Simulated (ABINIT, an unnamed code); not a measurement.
# YbP (Fm-3m): phonons and their coupling to the electrons, part 5 of 5

Aim: phonons of metallic YbP (Fm-3m) and how strongly they couple to the electrons.

ABINIT 10.8.3; DFT PBE, scalar-relativistic, plane waves, PseudoDojo norm-conserving, 4f in core pseudopotentials.

So far, electron-phonon coupling constant: step 10 (electron-phonon sums) 0.128; step 11 (integration Gaussian, broadening 0.005 Ha) 0.149; step 12 (integration Gaussian, broadening 0.01 Ha) 0.152. Also logarithmic mean frequency weighted by the coupling (K): step 10 324; step 11 319; step 12 316.

## Step 14: Cross-check with the unnamed code

A second program on the same cell, potentials, cutoff and meshes tests the implementation of the phonon response, not its convergence. Its couplings are summed in its own way.

This step: DFT PBE, scalar-relativistic, plane waves, norm-conserving pseudopotentials, 4f in core (unnamed code).

File input.yaml:

```yaml
crystal:
  lattice:
    - [0.0, 2.7756197326, 2.7756197326]
    - [2.7756197326, 0.0, 2.7756197326]
    - [2.7756197326, 2.7756197326, 0.0]
  atoms:
    - { symbol: Yb, position: [0.5, 0.5, 0.5] }
    - { symbol: P, position: [0.0, 0.0, 0.0] }
kpoints:
  mp_grid: { grid: [8, 8, 8] }
hamiltonian:
  xc: pbe
  pseudopotentials:
    kind: nc
    paw: { Yb: "pseudopotentials/pbe/nc/lanthanide_3plus/Yb.nc.paw" }
    accuracy: standard
scf:
  occupations: { method: gaussian, width: 0.27211 }
output:
  eigenvalues: true
basis:
  ecutwfc: 517.016
phonons:
  method: dfpt
  qmesh: [4, 4, 4]
  temperatures: { t_max: 1000, t_step: 50 }
  qpath:
    path:
      - [[0.0, 0.0, 0.0], [0.5, 0.0, 0.5], [0.625, 0.25, 0.625]]
      - [[0.375, 0.375, 0.75], [0.0, 0.0, 0.0], [0.5, 0.5, 0.5], [0.5, 0.25, 0.75], [0.5, 0.0, 0.5]]
    npoints: 10
  electrical_resistivity: { temperatures: [77, 300], mesh: [16, 16, 16] }
```

The run is started by

```sh
$ dft run input.yaml --threads 8 --pin off --max-ram 16384MiB --backend cpu --events-out ev --progress --plain --runs-dir out
```

Numbers of over 12 decimals in the logs are rounded to 6 here.

What it wrote:

```text
Warning: basis.ecutwfc = 517.016 eV is below the records' recommended 680.284656 eV, and the density's cutoff is lower with it unless basis.ecutrho_ratio is high enough to keep the records' density cutoff: compare with a run at a higher cutoff
Engine: dft, aarch64-unknown-linux-gnu
Pseudopotentials: kind: nc
Pseudopotential: Yb, nc, valence charge 11, recommended cutoff 680.284656 eV (normal), <dir>
Pseudopotential: P, nc, valence charge 5, recommended cutoff 598.650497 eV (normal), P.nc.paw (PseudoDojo's, or run here from an input of PseudoDojo's; its table is named by hamiltonian.pseudopotentials.accuracy)
Functional definition: PBE
  parameter kappa = 0.804
  parameter beta = 0.066725
  exchange = pbe_x(kappa = kappa, mu = beta*pi^2/3)
  correlation = pbe_c(beta = beta)
Crystal: 2 atoms, lattice volume = 42.767 Å³
Basis set: ecut = 517.016 eV, 1139 PW (Γ), exchange–correlation on 60×60×60 points (8 copies of the dense FFT grid, shifted against one another)
Bands: 12, of which v1, the nominal top of the filled ones, is band 8 counted from 1 (7 counted from 0)
Symmetry: 48 space group operations
k-points: 29 of 512
Non-local potential: Yb, projectors of the file, l = 0: 2, l = 1: 2, l = 2: 2, l = 3: 2
Non-local potential: P, projectors of the file, l = 0: 2, l = 1: 2, l = 2: 2
Initial density: superposition of atomic densities (chi_scale 0.1, normalization cell)
Initial wavefunctions: pseudopotential atomic-orbital guess
Functional: x = pbe(κ = 0.804, μ = 0.219515), c = pbe(β = 0.066725)
SCF iter   1: F=—  HF=-1459.488868 eV  |F-HF|=—  |Δ(HF+E_count)|=         —  Δρ=4.34e-2  dr2=1.56e0  ethr=3.10e-3  ⟨swp⟩=4.9  Hψ=1882  notcnv=0
preconditioner: auto → Kerker (q_TF=auto, 2.316 Å⁻¹)  [metal: Δε(μ)=0.138 eV  Ē_g=8.635 eV  σ=0.272 eV  W_gap=0.28  n_scr=14 (ndim 8)  ℏωp=16.1 eV  f_vac=0.000  D(μ)=0.10/eV (n_scr^D=0)]
SCF iter   2: F=—  HF=-1459.167016 eV  |F-HF|=—  |Δ(HF+E_count)|=   3.22e-1  Δρ=2.32e-2  dr2=4.00e-1  ethr=3.10e-3  ⟨swp⟩=1.9  Hψ=626  notcnv=0
SCF iter   3: F=—  HF=-1459.078936 eV  |F-HF|=—  |Δ(HF+E_count)|=   8.81e-2  Δρ=4.40e-3  dr2=6.12e-3  ethr=2.50e-3  ⟨swp⟩=2.0  Hψ=568  notcnv=0
SCF iter   4: F=—  HF=-1459.082232 eV  |F-HF|=—  |Δ(HF+E_count)|=   3.30e-3  Δρ=6.15e-4  dr2=1.93e-4  ethr=3.83e-5  ⟨swp⟩=2.4  Hψ=685  notcnv=0
SCF iter   5: F=—  HF=-1459.082240 eV  |F-HF|=—  |Δ(HF+E_count)|=   7.74e-6  Δρ=1.34e-4  dr2=8.43e-6  ethr=1.21e-6  ⟨swp⟩=2.7  Hψ=550  notcnv=0
SCF iter   6: F=—  HF=-1459.082242 eV  |F-HF|=—  |Δ(HF+E_count)|=   1.82e-6  Δρ=3.58e-5  dr2=8.27e-7  ethr=5.27e-8  ⟨swp⟩=2.6  Hψ=461  notcnv=0
SCF iter   7: F=—  HF=-1459.082242 eV  |F-HF|=—  |Δ(HF+E_count)|=   1.35e-7  Δρ=6.24e-6  dr2=1.90e-8  ethr=5.17e-9  ⟨swp⟩=2.2  Hψ=457  notcnv=0
SCF iter   8: F=—  HF=-1459.082242 eV  |F-HF|=—  |Δ(HF+E_count)|=   2.87e-9  Δρ=9.09e-7  dr2=2.22e-10  ethr=1.19e-10  ⟨swp⟩=2.1  Hψ=567  notcnv=0
SCF iter   9: F=-1459.082242 eV  HF=-1459.082242 eV  |F-HF|=1.59e-12  |Δ(HF+E_count)|=  2.39e-11  Δρ=9.02e-8  dr2=2.21e-12  ethr=1.00e-12  ⟨swp⟩=6.2  Hψ=1502  notcnv=0
SCF 1 converged in 9 iterations: F = -1459.082242 eV  dr2 = 2.21e-12
Initial density: read from a saved state, or passed on in memory by an earlier SCF of this step, an earlier step, the calling program or the single point that the run made first
iter 1 solved again at ethr=1.23e-6 eV; its pass at ethr=3.10e-3 eV (dr2=1.96e-4 eV) is discarded
[...]
eigensolver tolerance schedule: the retry pair's looser diagonalisation over-reported the residual by 52517.79 of it (diagonalisation noise at an unbounded share of the residual, at the tolerance the schedule requests for it); recorded, not acted on — ethr = c·dr2/N_el stays at c = 1.0e-1
preconditioner: auto → none  [insulator: Δε(μ)=0.511 eV  Ē_g=8.000 eV  σ=0.272 eV  W_gap=0.66  n_scr=14 (ndim 8)  ℏωp=16.1 eV  f_vac=0.000  D(μ)=0.19/eV (n_scr^D=0)  ε∞_Penn≈5.0]
[...]
SCF iter   7: F=-1459.082242 eV  HF=-1459.082242 eV  |F-HF|=4.77e-12  |Δ(HF+E_count)|=  2.50e-12  Δρ=9.74e-8  dr2=6.29e-12  ethr=1.00e-12  ⟨swp⟩=1.8  Hψ=518  notcnv=0
SCF 2 converged in 7 iterations: F = -1459.082242 eV  dr2 = 6.29e-12
phonons: the bands overlap, so this run is a metal and interpolates without the dipole-dipole term. If the crystal is really an insulator or semiconductor, its LO-TO splitting is missing
NSCF: frozen V_eff on 29 k-points
NSCF: frozen V_eff on 59 k-points
DFPT response loops at q = (0, 0, 0) (fractional): preconditioner auto → Kerker (q_TF=auto, 2.316 Å⁻¹) (partly filled bands, converged f_vac=0.000); β = 1.00, the filter's whole step (`scf.mixing.beta` (0.50) is not read by the response loops under this deck's `scf.mixing.preconditioner`; to damp them name `kerker` or `kerker_dos`, under which they read `scf.mixing.beta`, and type it under 1.00, their step now; both keys bind the ground state too); Broyden in place of MSR1
NSCF: frozen V_eff on 576 k-points
DFPT response loops at q = (0, 0, 0.25) (fractional): mixed as the last ones told, above
NSCF: frozen V_eff on 300 k-points
DFPT response loops at q = (0, 0, -0.5) (fractional): mixed as the last ones told, above
NSCF: frozen V_eff on 328 k-points
DFPT response loops at q = (0, 0.25, 0.25) (fractional): mixed as the last ones told, above
NSCF: frozen V_eff on 1024 k-points
DFPT response loops at q = (0, 0.25, -0.5) (fractional): mixed as the last ones told, above
NSCF: frozen V_eff on 576 k-points
DFPT response loops at q = (0, 0.25, -0.25) (fractional): mixed as the last ones told, above
NSCF: frozen V_eff on 190 k-points
DFPT response loops at q = (0, -0.5, -0.5) (fractional): mixed as the last ones told, above
NSCF: frozen V_eff on 328 k-points
DFPT response loops at q = (0.25, -0.5, -0.25) (fractional): mixed as the last ones told, above
SCF iter   1: F=—  HF=-1459.488868 eV  |F-HF|=—  |Δ(HF+E_count)|=         —  Δρ=4.34e-2  dr2=1.56e0  ethr=3.10e-3  ⟨swp⟩=4.9  Hψ=1882  notcnv=0
SCF iter   2: F=—  HF=-1459.167016 eV  |F-HF|=—  |Δ(HF+E_count)|=   3.22e-1  Δρ=2.32e-2  dr2=4.00e-1  ethr=3.10e-3  ⟨swp⟩=1.9  Hψ=626  notcnv=0
SCF iter   3: F=—  HF=-1459.078936 eV  |F-HF|=—  |Δ(HF+E_count)|=   8.81e-2  Δρ=4.40e-3  dr2=6.12e-3  ethr=2.50e-3  ⟨swp⟩=2.0  Hψ=568  notcnv=0
SCF iter   4: F=—  HF=-1459.082232 eV  |F-HF|=—  |Δ(HF+E_count)|=   3.30e-3  Δρ=6.15e-4  dr2=1.93e-4  ethr=3.83e-5  ⟨swp⟩=2.4  Hψ=685  notcnv=0
SCF iter   5: F=—  HF=-1459.082240 eV  |F-HF|=—  |Δ(HF+E_count)|=   7.74e-6  Δρ=1.34e-4  dr2=8.43e-6  ethr=1.21e-6  ⟨swp⟩=2.7  Hψ=550  notcnv=0
SCF iter   6: F=—  HF=-1459.082242 eV  |F-HF|=—  |Δ(HF+E_count)|=   1.82e-6  Δρ=3.58e-5  dr2=8.27e-7  ethr=5.27e-8  ⟨swp⟩=2.6  Hψ=461  notcnv=0
SCF iter   7: F=—  HF=-1459.082242 eV  |F-HF|=—  |Δ(HF+E_count)|=   1.35e-7  Δρ=6.24e-6  dr2=1.90e-8  ethr=5.17e-9  ⟨swp⟩=2.2  Hψ=457  notcnv=0
SCF iter   8: F=—  HF=-1459.082242 eV  |F-HF|=—  |Δ(HF+E_count)|=   2.87e-9  Δρ=9.09e-7  dr2=2.22e-10  ethr=1.19e-10  ⟨swp⟩=2.1  Hψ=567  notcnv=0
SCF iter   9: F=-1459.082242 eV  HF=-1459.082242 eV  |F-HF|=1.36e-12  |Δ(HF+E_count)|=  1.91e-11  Δρ=8.99e-8  dr2=2.16e-12  ethr=1.00e-12  ⟨swp⟩=3.0  Hψ=907  notcnv=0
SCF 3 converged in 9 iterations: F = -1459.082242 eV  dr2 = 2.16e-12
NSCF: frozen V_eff on 29 k-points
NSCF: frozen V_eff on 29 k-points
[...]
SCF converged after 9 iterations
Free energy (F): -1459.082242 eV
Harris-Foulkes:  -1459.082242 eV  (|F-HF|=1.59e-12)
Internal energy: -1459.075316 eV  (E = F + TS)
E sigma→0 (E₀):  -1459.078779 eV
Entropy (-TS):   -0.006925 eV (-3.463 meV/atom)
Fermi energy:    9.912246 eV
--- Per-component energies (eV) ---
  E_band       = -134.141373
  E_kinetic    = 389.369088
  E_local      = -645.186037  (includes V_loc(G=0)·N_el)
  E_nonlocal   = -1.898625
  E_hartree    = 200.169209
  E_xc         = -377.877281
  E_vxc        = -276.764196  (∫ρ·V_xc dr)
  E_ewald      = -1023.651671
  E_smearing   = -0.006925  (= −TS)
  E_closure    = -0.000000  (closes the sum)
  Σ components = -1459.082242   (vs F -1459.082242, Δ=0.00e0)
--- Band table (eV; the first three rows and the last of 29) ---
  k-point 0: bands = [... 4 lower, -0.9746, 10.4415, 10.4415, 10.4415, 11.6153, 11.6153, 11.6153, 12.4252]
  k-point 1: bands = [... 4 lower, -0.7578, 9.1214, 9.6592, 9.6592, 11.9642, 11.9642, 12.0280, 13.4524]
  k-point 2: bands = [... 4 lower, -0.1657, 7.2764, 8.7003, 8.7003, 12.3885, 12.7532, 12.7532, 15.3279]
  k-point 28: bands = [... 4 lower, 0.7520, 7.3558, 7.3981, 7.3981, 13.1799, 13.1799, 13.6879, 15.7200]
--- Phonons (Γ-DFPT): 2 representative perturbations + reference (Σ response iterations 7) ---
  ASR residual: 6.267e-5 → 0.000e0 eV/Å²; symmetrization residual: 1.332e-7 eV/Å²
  ASR residual per site (eV/Å²): 6.27e-5 1.09e-5
  Γ frequencies (cm⁻¹): 0.00 0.00 0.00 236.02 236.02 236.02
--- Phonons (arbitrary-q DFPT): 8 irreducible q on the 4×4×4 mesh ---
  q = [0.0000, 0.0000, 0.0000] (star 1, of the zone-centre solve; hermiticity 4.95e-8, symmetrization 1.53e-14): -0.00 0.00 0.00 236.02 236.02 236.02
  q = [0.0000, 0.0000, 0.2500] (star 8, 2 solved perturbations on 288 of 512 k-point pairs; hermiticity 1.59e-10, symmetrization 5.42e-14, the responses' own estimated error 2.9e-7 eV/Å²): 70.03 70.03 105.27 247.27 247.27 304.55
  q = [0.0000, 0.0000, -0.5000] (star 4, 2 solved perturbations on 150 of 512 k-point pairs; hermiticity 2.63e-14, symmetrization 4.94e-14, the responses' own estimated error 2.8e-7 eV/Å²): 96.19 96.19 155.45 256.88 256.88 317.28
  q = [0.0000, 0.2500, 0.2500] (star 6, 4 solved perturbations in 528 linear systems a pass and spin channel, the states on 164 of 512 k-point pairs; hermiticity 4.01e-10, symmetrization 6.69e-14, the responses' own estimated error 2.9e-7 eV/Å²): 61.21 61.21 111.83 248.31 248.31 294.02
  q = [0.0000, 0.2500, -0.5000] (star 24, 4 solved perturbations in 1600 linear systems a pass and spin channel, the states on 512 of 512 k-point pairs; hermiticity 4.22e-10, symmetrization 2.76e-14, the responses' own estimated error 2.8e-7 eV/Å²): 91.22 99.00 124.79 254.79 272.22 299.37
  q = [0.0000, 0.2500, -0.2500] (star 12, 4 solved perturbations in 904 linear systems a pass and spin channel, the states on 288 of 512 k-point pairs; hermiticity 1.96e-10, symmetrization 4.67e-14, the responses' own estimated error 2.8e-7 eV/Å²): 81.92 95.52 135.02 259.86 268.36 305.25
  q = [0.0000, -0.5000, -0.5000] (star 3, 4 solved perturbations in 308 linear systems a pass and spin channel, the states on 95 of 512 k-point pairs; hermiticity 1.53e-9, symmetrization 5.26e-14, the responses' own estimated error 2.8e-7 eV/Å²): 83.36 83.36 104.07 246.91 246.91 288.05
  q = [0.2500, -0.5000, -0.2500] (star 6, 4 solved perturbations in 502 linear systems a pass and spin channel, the states on 164 of 512 k-point pairs; hermiticity 7.56e-10, symmetrization 5.87e-14, the responses' own estimated error 2.8e-7 eV/Å²): 95.56 95.56 119.38 276.69 276.69 285.15
  sum rule: each row above includes the acoustic sum rule's correction from the zone centre's row sums; it moved no ω² by more than (0.31 cm⁻¹)²
  mesh force constants: q→R imaginary residual 3.27e-18; ASR residual 6.267e-5 → 0.000e0 eV/Å²; symmetrization residual 1.243e-14 eV/Å²
  interpolated dispersion: 62 rows × 6 modes
  density of states and harmonic sums: on the 20×20×20 q-mesh, interpolated from the force constants of a 4×4×4 supercell (no non-analytic term)
  largest difference from the sums on the solved wave vectors: F 1.26e-2 eV, S 1.67e-5 and C_V 4.01e-6 eV/K
  zero-point energy: 0.068973 eV/cell   skipped modes (ω ≤ 0): 3   left out of the sums: 6.25e-5 of the cell's modes: C_V's classical limit lies that fraction below 3 k_B per atom; for a crystal, a wire or a layer, F and S can be off by more, and a phonons.interpolated_qmesh denser along its periods is the remedy for the sampling
--- Electrical resistivity: potentials and phonons of a 4×4×4 supercell ---
  scattering by harmonic phonons alone, with no dipole-dipole term; scattering by other electrons, impurities, surfaces and spin disorder is left out, and so is spin–orbit coupling
  the resistivity is that of a variational response, whose dependence on the energy is improved iteratively
  at the Fermi level of each mesh (of a tensor a third of its trace):
           mesh   spin    states/(eV spin)  plasma energy (eV)         λ      λ_tr    ħω_log (meV)
       16×16×16                     0.1005              2.4225    0.1106    0.1187          25.062
          8×8×8                     0.0969              2.0993    0.0998    0.1042          26.193
          4×4×4                     0.0782              1.6996    0.0814    0.0844          24.399
  resistivity on the deck's mesh, µΩ·cm:
     T (K)       trace/3  mesh converged            xx            yy            zz    lowest order   relaxation time
     77.00      1.5391e0              no      1.5391e0      1.5391e0      1.5391e0        1.9854e0          1.4927e0
    300.00      2.1533e1              no      2.1533e1      2.1533e1      2.1533e1        2.1945e1          2.0391e1
  mean free path at 77 K (of a tensor a third of its trace): 460 nm by what each carries, 389 by the Fermi surface alone
  Hall coefficient in a weak field at 77 K (a third of the trace): 1.323e-9 m³/C (as a tensor it moves by 46.8 % between the two finest meshes); by each state's relaxation time: (none: it, or that of a finer mesh, parts from a neighbouring mesh's by over half of the finer one's); by a constant relaxation time: -1.029e-9 m³/C
  mean free path at 300 K (of a tensor a third of its trace): 29.5 nm by what each carries, 27.8 by the Fermi surface alone
  Hall coefficient in a weak field at 300 K (a third of the trace): -1.028e-10 m³/C (as a tensor it moves by 38.4 % between the two finest meshes); by each state's relaxation time: -3.917e-10 m³/C; by a constant relaxation time: -1.032e-9 m³/C
  the resistivity times a path that all electrons share, by the Fermi surface of the deck's mesh alone (a third of the trace): 5.980e-15 Ω·m²
  not converged in the mesh (λ; λ_tr; the resistivity at 77 K by 13.52 %; the resistivity at 300 K by 15.78 %): between neighbouring meshes, the two finest first, λ moves by 9.73 % and 18.41 %, λ_tr by 12.17 % and 19.02 % and the resistivity by up to 15.78 % and 56.36 %; an estimate, no bound, puts it up to 1.8e-8 % above the Boltzmann equation's exact value after up to 4 iterations (at most 30 are made, fewer where the estimate is under 1.0e-6 % of each spin channel's own resistivity)
  vibrations of 64 cells: unjudged by the run; compare a larger repeat
  the changes of the potential over all sites missed a rigid shift's by 0.00 % (the site terms' by 0.00 %)
  at the force constants' own smearing the fine mesh and the k-points of their solves give squared frequencies that differ by 2.3 % of the larger at the most, at (0, 0, 0)
```

It took 1.8 min on 8 threads of Arm Neoverse V2, shared host; peak memory 4.9 GiB.

This step gave:

```
sum-rule residual before enforcement                : 6.27e-5 eV/Å²
mean frequency                                      : 185.5 cm⁻¹
Debye temperature (second moment)                   : 383 K
logarithmic mean frequency                          : 160.9 cm⁻¹
electron-phonon coupling constant                   : 0.1106
logarithmic mean frequency weighted by the coupling : 290.8 K
highest optical zone-centre mode (no LO-TO term)    : 236.0 cm⁻¹
lowest optical zone-centre mode                     : 236.0 cm⁻¹
zero-point energy per atom                          : 34.49 meV
vibrational entropy at 300 K                        : 32.39 J/(mol atoms K)
```

The alpha^2 F has structure finer than the step of the table below, so its rows give means over 2.5 meV, whole bins alone (the curve runs from 0.077 to 39.2 meV). Peaks (meV: height): 31.25: 0.820.

Alpha^2 F against phonon energy; means over each step:

```
phonon energy (meV)  alpha^2 F
                2.5     7.6e-4
                5.0    0.00321
                7.5    0.00545
               10.0     0.0125
               12.5    0.00776
               15.0    0.00606
               17.5     2.7e-4
               20.0          0
               22.5          0
               25.0          0
               27.5          0
               30.0      0.200
               32.5      0.290
               35.0     0.0658
               37.5     0.0271
```

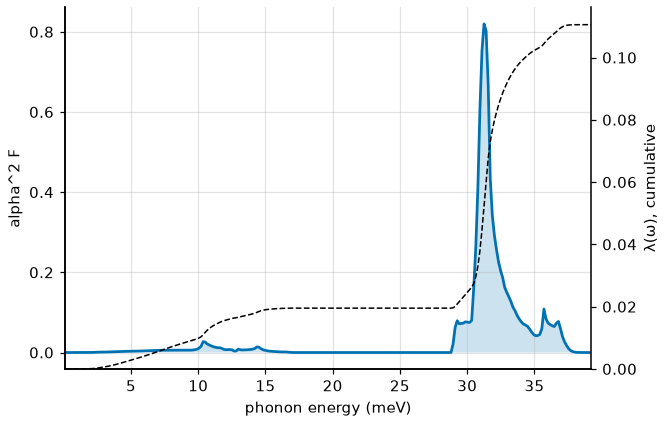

Alpha^2 F against phonon energy. The dashed line is the running λ.

## Step 15: Side by side: ABINIT PseudoDojo and the unnamed code, PseudoDojo

Numbers from this step:

* root-mean-square difference: 0.02 cm⁻¹
* largest difference: 0.03 cm⁻¹
* root-mean-square difference on the path: 0 cm⁻¹
* largest difference on the path: 0.1 cm⁻¹

The two runs side by side. Further quantities:

```
 quantity  ABINIT PseudoDojo  unnamed, PseudoDojo
        λ             0.1277               0.111
ω_log (K)              323.7               290.8
```

The interpolated bands of the two lie on top of each other.

At the solved wavevectors the largest difference (acoustic modes at Γ apart) is 0.009 % of the highest mode; λ differs by 15 %.

## Step 16: What came out

```yaml
space_group_after_relaxation: Fm-3m
volume_per_atom: 21.4 Å³
highest_optical_zone_centre_mode_no_lo_to_term: 236 cm⁻¹
q_mesh: 4×4×4
lowest_mode_on_the_q_mesh_acoustic_ones_at_the_zone_centre_apart: 61.2 cm⁻¹
zero_point_energy_per_atom: 34.5 meV
heat_capacity_at_300_k: 23.1 J/(mol atoms K)
vibrational_entropy_at_300_k: 32.3 J/(mol atoms K)
electron_phonon_coupling_constant: 0.128
logarithmic_mean_frequency_weighted_by_the_coupling: 323.7 K
density_of_states_at_the_fermi_level: 0.170 states/eV/cell
imaginary_modes_on_the_q_mesh: none
largest_difference_from_dft_pseudodojo: 0.03 cm⁻¹
```

**Reading.** These meshes don't fix the electron-phonon coupling of YbP (Fm-3m): λ on the q mesh runs from 0.13 to 0.15 with the way of summing, weak coupling throughout. YbP (Fm-3m) is dynamically stable on the 4×4×4 mesh; its spectrum reaches 319 cm⁻¹. At the PBE level the optical modes of YbP (Fm-3m) at the zone centre lie at 236 cm⁻¹. The base run prints -3.6 GPa, mostly the error of a finite basis; the relaxation, with a smoothed and higher cutoff, had brought the cell to rest. An error of this size shows a cutoff that is short for these files. λ is 0.13 by tetrahedra on the dense mesh and 0.11 by the unnamed code's sums without a broadening; neither is converged in the meshes. ABINIT PseudoDojo and the unnamed code, PseudoDojo agree to 0.03 cm⁻¹ (0.009 % of the highest mode compared) on all solved modes but the acoustic ones at Γ, without the LO-TO term. These are harmonic frequencies at zero temperature: anharmonic shifts and linewidths and thermal expansion are left out. Spin-orbit coupling is left out, which can matter for the heavy elements here. In a metal the frequencies hang on the k mesh and the smearing, most of all near Kohn anomalies. The 4f electrons are frozen in the core as for a trivalent ion, so their moments and any magnetic order are left out. The unnamed code warns that the cutoff lies 24 % under the one recommended for these files; agreement at one cutoff is not convergence.

[Host names and launcher messages were left out of these logs when they were recorded.]

[Logs are printed without paths, hosts, clocks, repeated set-up lines and the standing remarks that a program may print on its own settings, such as how far it seeks lower states.]

[Hosts, paths, dates, database ids (printed as entryN), source tags and the programs' standing remarks are cut or masked in the printed files.]
